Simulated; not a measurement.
# BNH (quartet): correlated methods under varied settings at scale of all distances = 1.313

What do other methods and options give for BNH (quartet) at this geometry, and how long do they take?

Method: the settings change from run to run; program: unnamed code, Gaussian basis.

16 further runs of the same task are left out: 8 that didn't finish, 8 set aside as unsound or not needed. Runs told in other sessions of the task aren't counted.

## (1) What is computed

The geometry derives from a PBE0/def2-TZVP stationary point (not a proven minimum). All distances are scaled together.

3 atoms, charge 0, spin multiplicity 4.

Atoms are counted from 1 here; the program's logs count them from 0.

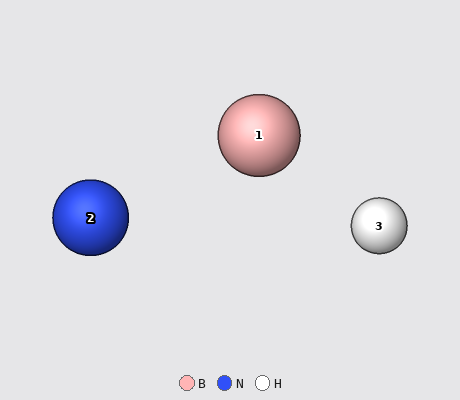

The geometry (boron pink, nitrogen blue, hydrogen white); atoms are numbered from 1 in the order of the file.

## (2) CCSDT(Q) on UHF/def2-SVP

in.yaml

```yaml
crystal:
  periodic: [false, false, false]
  atoms:
    - {symbol: B, position_ang: [0.000000, -0.243203, 1.014910]}
    - {symbol: N, position_ang: [0.000000, 0.114791, -0.925690]}
    - {symbol: H, position_ang: [0.000000, 1.013383, 1.977970]}
basis:
  gaussian: {orbitals: def2-SVP}
magnetization: {spin_polarized: true, initial_magnetization: 3}
correlation: {method: ccsdt_q, electrons: valence}
```

Started as:

```sh
> dft run in.yaml --threads 1 --pin off --events-out ev --progress --plain --max-ram 2393MiB
```

Standard output (excerpt; [...] marks lines left out):

```text
Functional definition: HF
  name "HF"
  cite "Fock, Z. Phys. 61, 126 (1930) doi:10.1007/BF01340294"
  parent pbe
[...]
586 factors; integrals over basis functions are off by at most 1.5e-7 eV
[...]
mean field -2161.11879696 eV, -79.4196509294 hartree, gradient 1.6e-6 eV, S^2 3.907040; 3 other end points of the search recorded, 0 dependent functions left out
determinant -2161.11879696 eV, -79.4196509294 hartree, with singles and doubles -2166.21632674 eV, -79.6069816935 hartree
determinant -2159.36442687 eV, -79.3551790176 hartree, with singles and doubles -2164.35609353 eV, -79.5386193839 hartree
determinant -2159.11412953 eV, -79.3459807603 hartree, with singles and doubles -2164.11240437 eV, -79.5296639725 hartree
determinant -2158.32551764 eV, -79.3169998076 hartree, with singles and doubles -2163.89194965 eV, -79.5215624110 hartree
2 core orbitals not correlated: weight in the atoms' cores, before any rotation towards them, 1.000 or more for the frozen orbitals, at most 0.000 for the correlated occupied ones
reference -2161.11879696 eV, -79.4196509294 hartree; 6, 3 occupied and 25, 28 virtual orbitals, 586 factors
second order -3.95283155 eV of doubles, -0.00000000 eV of singles
cycle   1  -4.61494296 eV  change   -6.6e-1 eV  update   8.3e-2
[...]
cycle  26  -5.30649449 eV  change   -3.7e-7 eV  update   6.3e-7
perturbative correction -0.01136584 eV, -0.0004176868 hartree
Total energy: -2166.43665729 eV, -79.6150786919 hartree
```

It took 7.5 s on 1 thread of INTEL XEON PLATINUM 8581C at 2.10GHz, shared host.

From the report: ⟨S²⟩ of the determinant 3.907 (pure quartet: 3.75); correlation -5.3179 eV; T1 0.041; largest double amplitude 0.06.

## (3) NEVPT2(3,5)/def2-SVP

in.yaml, as its differences from that of step 2:

```diff
@@ -8,3 +8,5 @@
   gaussian: {orbitals: def2-SVP}
-magnetization: {spin_polarized: true, initial_magnetization: 3}
-correlation: {method: ccsdt_q, electrons: valence}
+magnetization: {spin_polarized: false, initial_magnetization: 3}
+correlation: {method: sc_nevpt2, electrons: valence, active_space: {window: {electrons: 3, orbitals: 5}}}
+scf: {lower_state_search: light}
+output: {forces: true}
```

The command is unchanged.

Standard output (excerpt; [...] marks lines left out):

```text
Functional definition: HF
  name "HF"
  cite "Fock, Z. Phys. 61, 126 (1930) doi:10.1007/BF01340294"
  parent pbe
[...]
339 factors; integrals over basis functions are off by at most 8.2e-4 eV
[...]
mean field -2160.65024713 eV, -79.4024320406 hartree, gradient 5.6e-6 eV, S^2 3.750000; 3 other end points of the search recorded, 0 dependent functions left out
reference -2160.65024713 eV, -79.4024320406 hartree; 8, 5 occupied and 25, 28 virtual orbitals, 339 factors
state -2160.77114382 eV, -79.4068749121 hartree
state -2160.77114382 eV, -79.4068749121 hartree; corrected -2165.15445669 eV, -79.5679586889 hartree
[...]
Total energy: -2165.15445669 eV, -79.5679586889 hartree
Atom 0 at     0.000000    -0.243203     1.014910 Å, force     0.000000     3.802958    -1.206784 eV/Å
Atom 1 at     0.000000     0.114791    -0.925690 Å, force    -0.000000    -0.651838     3.657042 eV/Å
Atom 2 at     0.000000     1.013383     1.977970 Å, force    -0.000000    -3.151120    -2.450259 eV/Å
Dipole moment:    -0.000000    -0.040295     0.273895 e Å
```

Wall time 0.72 s (1 thread of INTEL XEON PLATINUM 8581C at 2.10GHz, shared host).

From the report: 6 determinants; active occupations 1.00, 1.00, 1.00, 0.00, 0.00.

## (4) CCSD(T) on UHF/6-31G

in.yaml

```yaml
crystal:
  periodic: [false, false, false]
  atoms:
    - {symbol: B, position_ang: [0.000000, -0.243203, 1.014910]}
    - {symbol: N, position_ang: [0.000000, 0.114791, -0.925690]}
    - {symbol: H, position_ang: [0.000000, 1.013383, 1.977970]}
basis:
  gaussian: {orbitals: 6-31G}
magnetization: {spin_polarized: true, initial_magnetization: 3}
correlation: {method: ccsd_t, electrons: outside_noble_gas}
scf: {lower_state_search: off}
output: {forces: true}
```

Launched as before.

Standard output (excerpt; [...] marks lines left out):

```text
Functional definition: HF
  name "HF"
  cite "Fock, Z. Phys. 61, 126 (1930) doi:10.1007/BF01340294"
  parent pbe
[...]
290 factors; integrals over basis functions are off by at most 3.0e-4 eV
[...]
mean field -2162.60882794 eV, -79.4744085581 hartree, gradient 2.1e-6 eV, S^2 3.926288; 0 other end points of the search recorded, 0 dependent functions left out
2 core orbitals not correlated: weight in the atoms' cores, before any rotation towards them, 1.000 or more for the frozen orbitals, at most 0.000 for the correlated occupied ones
reference -2162.60882794 eV, -79.4744085581 hartree; 6, 3 occupied and 12, 15 virtual orbitals, 290 factors
second order -2.22101520 eV of doubles, -0.00000000 eV of singles
cycle   1  -2.70772183 eV  change   -4.9e-1 eV  update   8.1e-2
[...]
cycle  19  -3.24401351 eV  change    4.4e-7 eV  update   5.3e-7
perturbative correction -0.08431971 eV, -0.0030986921 hartree
[...]
Total energy: -2165.93716117 eV, -79.5967225479 hartree
Atom 0 at     0.000000    -0.243203     1.014910 Å, force    -0.000000     2.699907    -0.276872 eV/Å
Atom 1 at     0.000000     0.114791    -0.925690 Å, force    -0.000000    -0.345951     2.162897 eV/Å
Atom 2 at     0.000000     1.013383     1.977970 Å, force     0.000000    -2.353957    -1.886024 eV/Å
Dipole moment:     0.000000    -0.077384     0.223947 e Å
Checks for a lower state left out: starts, cluster_reference, orbital_swaps, neighbouring_geometries, increment
```

It took 0.39 s on 1 thread of INTEL XEON PLATINUM 8581C at 2.10GHz, shared host.

From the report: ⟨S²⟩ of the determinant 3.926 (pure quartet: 3.75); correlation -3.3283 eV; T1 0.045; largest double amplitude 0.06.

## (5) CCSDT on ROHF/6-31G

in.yaml

```yaml
crystal:
  periodic: [false, false, false]
  atoms:
    - {symbol: B, position_ang: [0.000000, -0.243203, 1.014910]}
    - {symbol: N, position_ang: [0.000000, 0.114791, -0.925690]}
    - {symbol: H, position_ang: [0.000000, 1.013383, 1.977970]}
basis:
  gaussian: {orbitals: 6-31G}
magnetization: {spin_polarized: false, initial_magnetization: 3}
correlation: {method: ccsdt, electrons: all}
output: {forces: true}
```

Same command.

Standard output (excerpt; [...] marks lines left out):

```text
Functional definition: HF
  name "HF"
  cite "Fock, Z. Phys. 61, 126 (1930) doi:10.1007/BF01340294"
  parent pbe
[...]
464 factors; integrals over basis functions are off by at most 6.4e-8 eV
[...]
mean field -2162.12875304 eV, -79.4567661306 hartree, gradient 1.9e-6 eV, S^2 3.750000; 6 other end points of the search recorded, 0 dependent functions left out
[...]
determinant -2162.12875304 eV, -79.4567661306 hartree, with singles and doubles -2165.87931634 eV, -79.5945967896 hartree
determinant -2159.87414826 eV, -79.3739109331 hartree, with singles and doubles -2164.13880532 eV, -79.5306341897 hartree
determinant -2159.79551044 eV, -79.3710210467 hartree, with singles and doubles -2163.84456822 eV, -79.5198211754 hartree
determinant -2159.51129285 eV, -79.3605762430 hartree, with singles and doubles -2163.28263190 eV, -79.4991703966 hartree
reference -2162.12875304 eV, -79.4567661306 hartree; 8, 5 occupied and 12, 15 virtual orbitals, 464 factors
second order -2.76954698 eV of doubles, -0.09416347 eV of singles
cycle   1  -3.35510717 eV  change   -4.9e-1 eV  update   8.5e-2
[...]
cycle  24  -3.90230528 eV  change    3.0e-7 eV  update   8.4e-7
[...]
Total energy: -2166.03105832 eV, -79.6001732046 hartree
Atom 0 at     0.000000    -0.243203     1.014910 Å, force    -0.000000     2.665393    -0.279487 eV/Å
Atom 1 at     0.000000     0.114791    -0.925690 Å, force     0.000000    -0.341329     2.144498 eV/Å
Atom 2 at     0.000000     1.013383     1.977970 Å, force     0.000000    -2.324064    -1.865012 eV/Å
Dipole moment:     0.000000    -0.076585     0.219555 e Å
```

Run time: 10 s. Hardware: 1 thread of INTEL XEON PLATINUM 8581C at 2.10GHz, shared host; peak memory 0.25 GiB.

From the report: correlation -3.9023 eV; T1 0.034; largest double amplitude 0.09.

## (6) CCSDT on UHF/cc-pVDZ

in.yaml

```yaml
crystal:
  periodic: [false, false, false]
  atoms:
    - {symbol: B, position_ang: [0.000000, -0.243203, 1.014910]}
    - {symbol: N, position_ang: [0.000000, 0.114791, -0.925690]}
    - {symbol: H, position_ang: [0.000000, 1.013383, 1.977970]}
basis:
  gaussian: {orbitals: cc-pVDZ}
magnetization: {spin_polarized: true, initial_magnetization: 3}
correlation: {method: ccsdt, electrons: valence}
output: {forces: true}
```

The command is unchanged.

Standard output (excerpt; [...] marks lines left out):

```text
Functional definition: HF
  name "HF"
  cite "Fock, Z. Phys. 61, 126 (1930) doi:10.1007/BF01340294"
  parent pbe
[...]
588 factors; integrals over basis functions are off by at most 2.1e-7 eV
[...]
mean field -2163.27385770 eV, -79.4988479508 hartree, gradient 1.8e-6 eV, S^2 3.912359; 6 other end points of the search recorded, 0 dependent functions left out
determinant -2163.27385770 eV, -79.4988479508 hartree, with singles and doubles -2168.47920638 eV, -79.6901409865 hartree
determinant -2161.51606630 eV, -79.4342503082 hartree, with singles and doubles -2166.56419120 eV, -79.6197654768 hartree
determinant -2161.29312727 eV, -79.4260574500 hartree, with singles and doubles -2166.36050387 eV, -79.6122801053 hartree
determinant -2160.87587117 eV, -79.4107235713 hartree, with singles and doubles -2166.10361244 eV, -79.6028395195 hartree
determinant -2160.48958995 eV, -79.3965279981 hartree, with singles and doubles -2166.13409199 eV, -79.6039596223 hartree
2 core orbitals not correlated: weight in the atoms' cores, before any rotation towards them, 1.000 or more for the frozen orbitals, at most 0.000 for the correlated occupied ones
reference -2163.27385770 eV, -79.4988479508 hartree; 6, 3 occupied and 25, 28 virtual orbitals, 588 factors
second order -4.00531945 eV of doubles, -0.00000000 eV of singles
cycle   1  -4.70807300 eV  change   -7.0e-1 eV  update   8.5e-2
[...]
cycle  27  -5.41465858 eV  change   -4.0e-7 eV  update   4.1e-7
[...]
Total energy: -2168.68851628 eV, -79.6978329835 hartree
Atom 0 at     0.000000    -0.243203     1.014910 Å, force     0.000000     2.970578    -0.501724 eV/Å
Atom 1 at     0.000000     0.114791    -0.925690 Å, force     0.000000    -0.411445     2.555786 eV/Å
Atom 2 at     0.000000     1.013383     1.977970 Å, force     0.000000    -2.559133    -2.054061 eV/Å
Dipole moment:    -0.000000    -0.033143     0.140001 e Å
```

Run time: 32 s. Hardware: 1 thread of INTEL XEON PLATINUM 8581C at 2.10GHz, shared host; peak memory 0.44 GiB.

From the report: ⟨S²⟩ of the determinant 3.912 (pure quartet: 3.75); correlation -5.4147 eV; T1 0.041; largest double amplitude 0.06.

## (7) The runs in one table

Where basis and cores are those of an earlier FCI/6-31G run (-2165.9845 eV), and the records show the same count of frozen orbitals and kind of state, the miss against it is given; a blank cell means that this couldn't be shown.

```
                   level         correlated  functions  energy (eV)  from FCI (meV)    time
CCSDT(Q) on UHF/def2-SVP            valence         33   -2166.4367                   7.5 s
    NEVPT2(3,5)/def2-SVP            valence         33   -2165.1545                  0.72 s
    CCSD(T) on UHF/6-31G  outside noble gas         20   -2165.9372            47.4  0.39 s
     CCSDT on ROHF/6-31G                all         20   -2166.0311                    10 s
    CCSDT on UHF/cc-pVDZ            valence         33   -2168.6885                    32 s
```

## (8) Outcome

| quantity | value |
| --- | --- |
| runs | 5 |
| quickest | CCSD(T) on UHF/6-31G, 0.39 s |
| slowest | CCSDT on UHF/cc-pVDZ, 32 s |

Total energies in different bases, with other cores or another treatment of relativity can't be set against each other. CCSDT on UHF/cc-pVDZ took 82 times as long as CCSD(T) on UHF/6-31G; the jobs differ in more than the method.

Hardware for the timed runs behind this: one thread of Intel Xeon Platinum 8581C. The machines were shared with other jobs. The program was a development build.
